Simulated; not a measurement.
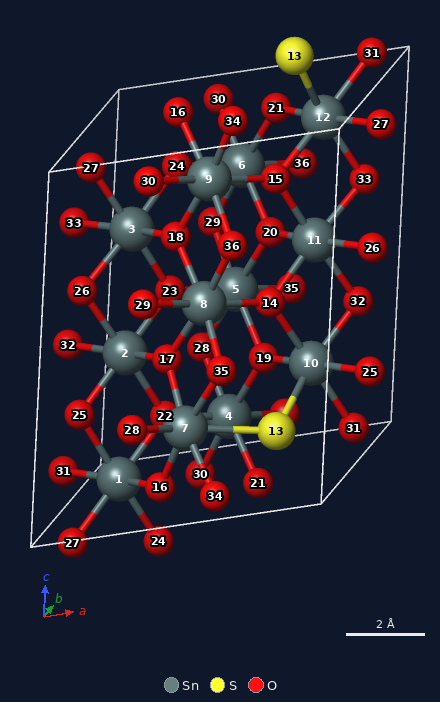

*The structure (ball-and-stick view of the cell of the calculation, seen slightly off an axis; bonded neighbours outside the cell are drawn too; atoms are numbered from 1 in the order of the input). An atom can appear more than once, as a periodic image.*

Near neighbours in the periodic cell (some may lie outside the picture): Sn has 6 O at 2.02 to 2.16 Å; Sn has 5 O at 2.04 to 2.18 Å and 1 S at 2.40 to 2.43 Å; S has 3 Sn at 2.40 to 2.43 Å; O has 3 Sn at 2.02 to 2.18 Å.

# Single-point calculation of Sn12SO23 (part 1 of 2)

- system: Sn12SO23 (defect cell, 36 atoms in the cell)
- method: DFT PBE, scalar-relativistic, plane waves, PAW, spin-polarised

The structure derives from a Materials Project entry. Figures and captions count atoms from 1; the log counts them from 0 in places.

The program's output
```
Warning: checkpoint.read: spin seed differs: saved fe9aa74b565c…, current 3be25e9ed831…; the loaded state replaces the seed-built initial guess (but the starting_ns of a DFT+U solve that opens without the state's occupation matrices), so the run may converge into the producing seed's basin, or, where the symmetry group that follows from this deck's starting moments and starting_ns does not hold the saved magnetisation, lose that magnetisation at its first build. Where atoms have moved since the state was saved, this difference can also decide whether moments are moved with them. A self-consistent run of this deck without the state starts from its starting moments and, under a DFT+U term, its starting_ns
scf.n_extra_bands = 14 over 156 filled bands (N_el = 312.0): the run solves 170 bands
Engine: dft, x86_64-unknown-linux-gnu
Pseudopotentials: kind: paw
Pseudopotential: Sn, paw, valence charge 14, recommended cutoff 420 eV (normal), Sn.paw
Pseudopotential: S, paw, valence charge 6, recommended cutoff 420 eV (normal), S.paw
Pseudopotential: O, paw, valence charge 6, recommended cutoff 420 eV (normal), O.paw
Functional definition: PBE
  parameter kappa = 0.804
  parameter beta = 0.06672455060314922
  exchange = pbe_x(kappa = kappa, mu = beta*pi^2/3)
  correlation = pbe_c(beta = beta)
Crystal: 36 atoms, lattice volume = 559.975 Å³
Basis set: ecut = 420 eV, 10947 PW (Γ), exchange–correlation on 108×108×144 points (8 copies of the dense FFT grid, shifted against one another)
Bands: 170, of which v1, the nominal top of the filled ones, is band 156 counted from 1 (155 counted from 0)
Symmetry: 1 space group operations
Space group: P1 (ITA 1), of the structure as read, at distance tolerance 8.2e-5 Å
k-points: 4
Non-local potential: Sn, projectors of the file, l = 0: 2, l = 1: 2, l = 2: 2, l = 3: 2
Non-local potential: S, projectors of the file, l = 0: 2, l = 1: 2, l = 2: 2
Non-local potential: O, projectors of the file, l = 0: 2, l = 1: 2, l = 2: 1
PAW form: soft (Blöchl's): semilocal exchange-correlation on the pseudo side does not see the compensation charge
PAW one-centre angular grid: Sn, 590 points (default); XC on 64 Gauss nodes
PAW one-centre angular grid: S, 110 points (default); XC on 64 Gauss nodes
PAW one-centre angular grid: O, 110 points (default); XC on 64 Gauss nodes
Initial density: read from a saved state, or passed on in memory by an earlier SCF of this step, an earlier step, the calling program or the single point that the run made first
Stability of the state it starts from, as read at its close in the collinear treatment: not read negative (Ritz values of 1 − χ₀K, real part plus size of imaginary part, from 0.89 to 0.98, by its mixing steps under no symmetry); its run was given moments
Initial wavefunctions: pseudopotential atomic-orbital guess
Functional: x = pbe(κ = 0.804, μ = 0.2195149727645171), c = pbe(β = 0.06672455060314922)
iter 1 solved again at ethr=2.54e-7 eV; its pass at ethr=3.10e-3 eV (dr2=7.92e-4 eV) is discarded
SCF iter   1: F=—  HF=-86238.953649 eV  |F-HF|=—  |Δ(HF+E_count)|=         —  Δρ=2.44e-6 (↑2.44e-6 ↓2.35e-6)  dr2=1.08e-7  dr2_m=7.43e-11  M=0.000 μB ∫|m|=0.000 μB  β_m=0.30  ethr=2.54e-7  ⟨swp⟩=4.0  Hψ=10320  notcnv=0
eigensolver tolerance schedule: the retry pair's looser diagonalisation over-reported the residual by 7329.15 of it (diagonalisation noise at 1.50 of the residual, at the tolerance the schedule requests for it); recorded, not acted on — ethr = c·dr2/N_el stays at c = 1.0e-1
preconditioner: auto → Resta (q_TF=auto, 2.475 Å⁻¹)  ε∞=3.8  [insulator: Δε(μ)=1.564 eV  Ē_g=16.540 eV  σ=0.050 eV  W_gap=1.00  n_scr=140 (ndim 8)  ℏωp=27.7 eV  f_vac=0.208  D(μ)=0.00/eV (n_scr^D=0)  ε∞_Penn≈3.8]
spin=Collinear: Resta preconditioning applied to the charge; magnetization (m = ρ↑ − ρ↓) channel mixes plain (no charge-response kernel on spin).
SCF iter   2: F=—  HF=-86238.954220 eV  |F-HF|=—  |Δ(HF+E_count)|=   5.71e-4  Δρ=1.51e-6 (↑1.43e-6 ↓1.51e-6)  dr2=3.83e-8  dr2_m=4.66e-11  M=0.000 μB ∫|m|=0.000 μB  β_m=0.24  ethr=3.21e-11  ⟨swp⟩=6.5  Hψ=8180  notcnv=0
SCF iter   3: F=-86238.954220 eV  HF=-86238.954220 eV  |F-HF|=1.22e-8  |Δ(HF+E_count)|=   6.84e-9  Δρ=9.27e-7 (↑8.57e-7 ↓9.27e-7)  dr2=1.45e-8  dr2_m=3.86e-11  M=0.000 μB ∫|m|=0.000 μB  ethr=1.23e-11  ⟨swp⟩=2.0  Hψ=3308  notcnv=0
SCF 1 converged in 3 iterations: F = -86238.954220 eV  dr2 = 1.45e-8
  greatest PAW one-centre occupation: 0.996 electrons in one spin orbital (limit 2), on the Sn atom at site 1 (counted from 0), in its partial waves of l = 2
NSCF: frozen V_eff on 4 k-points
SCF converged after 3 iterations
Magnetization: 0.0000 μB (156.0000 up, 156.0000 down)
Absolute magnetization: 0.0000 μB (∫|ρ↑−ρ↓|, with the PAW one-centre terms)
Spin contamination: 0.0000 ħ² per cell (⟨S²⟩ above its minimum at these occupations)
Per-site moments (μB) at R_I (Å): [(-3.846672569234128e-8, 0.8492298940188588), (-1.568609501529271e-8, 0.8442282245420837), (-8.510244173318444e-9, 0.8421641541844122), (-2.175902020753264e-8, 0.8335853632722383), (-1.239123262917693e-8, 0.839121523109026), (-2.9574633790051056e-9, 0.843660465673241), (1.9706886832822093e-8, 0.8447806700614567), (-1.8935519213621816e-8, 0.8542224832931515), (-1.9019603965263745e-8, 0.8529670463422836), (2.880871021891303e-8, 0.8458827476457609), (-1.9361059266040902e-8, 0.8501850490448075), (2.692098943379623e-8, 0.842925326306565), (-1.7347756221917094e-6, 0.9890328421008836), (3.488587229959565e-7, 0.8542224832931515), (3.414329410911671e-7, 0.8529670463422836), (3.1871493570372115e-7, 0.8492298940188588), (3.1184376509025207e-7, 0.8472410185379355), (-4.1180372178290015e-8, 0.848396152885078), (2.818946160567182e-7, 0.8458827476457609), (-5.669887559499961e-8, 0.8501850490448075), (2.8810396692566686e-7, 0.842925326306565), (-4.794173842805242e-8, 0.8335853632722383), (-3.170122279105074e-8, 0.839121523109026), (-5.420597769471994e-8, 0.843660465673241), (2.5201384969183145e-7, 0.8442282245420837), (-5.165071464446874e-8, 0.864744828847448), (2.8286690708191e-7, 0.8421641541844122), (1.6425634311859934e-7, 0.8447806700614567), (-5.281169612648773e-8, 0.8588924059159322), (-1.8823406421684837e-10, 0.8605715991972787), (9.86997042428132e-7, 0.871119836586941), (9.668784961209414e-8, 0.8497252852224773), (1.0379139098600532e-7, 0.848161564747136), (2.5758389403776623e-7, 0.8474167833781617), (2.763239573632616e-7, 0.849087010168092), (-3.0304429293002314e-8, 0.8654057668370221)]
Free energy (F): -86238.954220 eV
Harris-Foulkes:  -86238.954220 eV  (|F-HF|=1.22e-8)
Internal energy: -86238.954220 eV  (E = F + TS)
E sigma→0 (E₀):  -86238.954220 eV
Fermi energy:    6.556031 eV
--- Per-component energies (eV) ---
  E_band       = -1822.690132
  E_kinetic    = 6409.436631
  E_local      = -30550.130301  (includes V_loc(G=0)·N_el)
  E_nonlocal   = 782.120738
  E_hartree    = 15099.265438
  E_xc         = -6351.163952
  E_vxc        = -3373.097177  (∫ρ·V_xc dr)
  E_paw        = -54002.094200  (= ΣΔE_a)
  E_vpaw       = -5289.604005  (= ΣTr[D̂ρ^β])
  E_aug_tail   = 0.055971  (compensation charges beyond the density's cutoff)
  E_ewald      = -17626.444547
  E_smearing   = -0.000000  (= −TS)
  E_closure    = 0.000000  (closes the sum)
  Σ components = -86238.954220   (vs F -86238.954220, Δ=0.00e0)
--- Forces (eV/Å), atoms counted from 1 ---
  atom   1  Sn    -0.00429059     0.00328050     0.00446039
  atom   2  Sn    -0.00200839     0.00196018     0.00414082
  atom   3  Sn    -0.00528059    -0.00052449    -0.00808658
  atom   4  Sn     0.00367928     0.00086031     0.00312751
  atom   5  Sn    -0.00161654    -0.00158525     0.00148304
  atom   6  Sn     0.00361949     0.00045274    -0.00501929
  atom   7  Sn     0.00369687    -0.00738169    -0.00121003
  atom   8  Sn    -0.00027081    -0.00243630    -0.00442835
  atom   9  Sn     0.00022986    -0.00257600     0.00401059
  atom  10  Sn     0.00450373     0.00511534    -0.00339265
  atom  11  Sn    -0.00096823     0.00102781     0.00138886
  atom  12  Sn     0.00493065     0.00139353    -0.00135746
  atom  13  S     -0.02002593    -0.00251680     0.00730684
  atom  14  O     -0.00242347    -0.00648727    -0.00130447
  atom  15  O     -0.00389036    -0.00257834    -0.00166639
  atom  16  O     -0.00214202     0.00126761    -0.00229248
  atom  17  O     -0.00067892     0.00417200     0.00271418
  atom  18  O     -0.00128732     0.00086741    -0.00194800
  atom  19  O      0.00474418     0.00298314    -0.00013316
  atom  20  O     -0.00145318    -0.00085079    -0.00083829
  atom  21  O      0.00029569    -0.00212530    -0.00112538
  atom  22  O     -0.00869834    -0.00421340     0.00194839
  atom  23  O     -0.00255519    -0.01004676     0.00169026
  atom  24  O     -0.00029238     0.00327775     0.00032934
  atom  25  O      0.00251521    -0.00108184     0.00047633
  atom  26  O      0.00166339    -0.00314576     0.00062047
  atom  27  O      0.00061831     0.00319383     0.00486054
  atom  28  O      0.00556407     0.00827217     0.00311913
  atom  29  O      0.00183432     0.00145765     0.00088391
  atom  30  O      0.00240057     0.00267761     0.00016979
  atom  31  O      0.00621122    -0.00293541    -0.00309535
  atom  32  O      0.00190013    -0.00087171    -0.00286315
  atom  33  O      0.00169789     0.00116410     0.00247566
  atom  34  O      0.00350899     0.00348096    -0.01398183
  atom  35  O      0.00440928     0.00358066     0.00412458
  atom  36  O     -0.00014782     0.00087016     0.00341510
  max |Σ_I F_I| component: 6.96e-6 eV/Å
--- Band table (eV; the first three rows and the last of 8) ---
  k-point 0 ↑: bands = ["-15.1646", "-15.1357", "-15.1120", "-15.0744", "-15.0541", "-15.0364", "-14.9981", "-14.9796", "-14.9120", "-14.8892", "-14.8171", "-14.7165", "-14.6566", "-14.5797", "-14.5742", "-14.5221", "-14.4994", "-14.4332", "-14.4278", "-14.4105", "-14.3949", "-14.3948", "-14.3831", "-14.3768", "-14.3660", "-14.3601", "-14.3510", "-14.3389", "-14.3178", "-14.3092", "-14.3071", "-14.2950", "-14.2929", "-14.2818", "-14.2756", "-14.2737", "-14.2692", "-14.2614", "-14.2453", "-14.2378",
      "-14.2252", "-14.2229", "-14.2169", "-14.2103", "-14.2040", "-14.2010", "-14.1981", "-14.1907", "-14.1827", "-14.1707", "-14.1681", "-14.1611", "-14.1569", "-14.1529", "-14.1425", "-14.1380", "-14.1311", "-14.1133", "-14.1065", "-14.0853", "-12.7892", "-12.0952", "-12.0472", "-11.9812", "-11.6817", "-11.6419", "-11.5954", "-11.5408", "-11.2705", "-11.2371", "-11.0972", "-10.9149", "-10.6066", "-10.3442", "-10.2126", "-10.1191", "-10.0545", "-9.9428", "-9.8755", "-9.8250",
      "-9.7664", "-9.7456", "-9.6757", "-5.7845", "-1.4264", "-1.3862", "-1.1951", "-1.1273", "-0.9242", "-0.8684", "-0.8628", "-0.5588", "-0.4266", "0.1333", "0.1815", "0.8208", "0.9184", "1.2068", "1.3859", "1.4211", "1.4453", "1.4850", "1.7508", "1.8215", "1.9692", "2.0321", "2.0806", "2.1935", "2.3170", "2.3968", "2.4337", "2.4718", "2.5666", "2.5838", "2.5930", "2.7937", "2.8382", "2.9194", "2.9824", "3.4259",
      "3.4976", "3.5698", "3.6994", "3.7858", "3.9085", "3.9582", "3.9731", "4.1063", "4.1559", "4.1663", "4.3129", "4.3764", "4.4220", "4.4841", "4.5027", "4.5367", "4.6181", "4.6599", "4.6748", "4.7036", "4.7322", "4.7432", "4.7934", "4.8275", "4.9024", "4.9499", "5.0188", "5.0910", "5.1136", "5.1590", "5.1893", "5.2000", "5.2452", "5.5496", "5.6198", "5.7535", "7.3381", "9.8123", "10.1321", "10.2153",
      "10.3324", "10.6613", "10.7209", "10.9173", "10.9995", "11.0869", "11.4307", "11.6646", "12.1074", "12.2083"]
```

The run behind this (36 atoms in its input, 3 SCF iterations) took 19 s (wall time) on 4 threads of AMD EPYC 9R45 (Zen 5), with a peak memory of 2.6 GiB. Launch command: `dft run input.yaml --threads 4 --pin off --max-ram 10240MiB --backend cpu --events-out ev --progress --plain --runs-dir out`. The host was shared with other jobs. The program was a development build.
